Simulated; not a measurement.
# NaI: crystal structure

NaI, cubic, space group Fm3̄m (No. 225), a = 6.263 Å. This is the relaxed structure, by LDA.

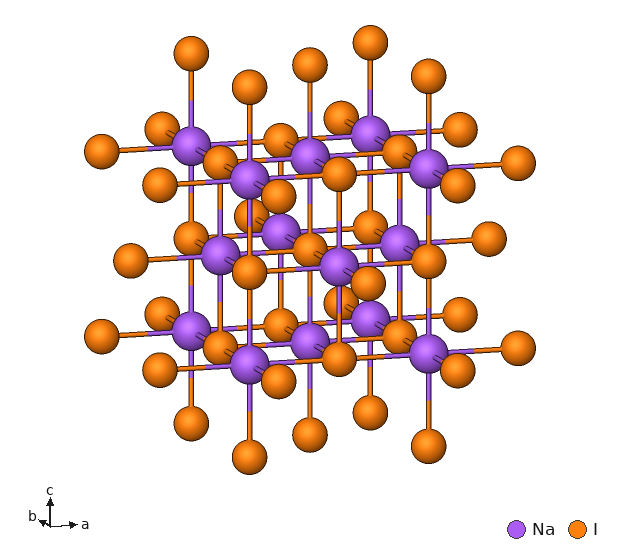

Atoms beyond the cell are drawn where they complete the neighbours of those inside.

## Read from the plot

1. How many I atoms surround each Na, and how are they arranged?
2. And seen from I: to which atoms is it bound?
3. Which formula do these two numbers give?

## Answers

1. Six I, at the corners of a regular octahedron, 3.13 Å away.
2. To six Na.
3. Each Na has 6 bonds to I and each I has 6 to Na, so there is 6/6 = 1 I for each Na: NaI.

Run time: 1.9 s on 4 threads of Arm Neoverse N1, shared host (cell relaxation, LDA, NaI, 2 atoms, k-mesh 6×6×6, cutoff 420 eV).
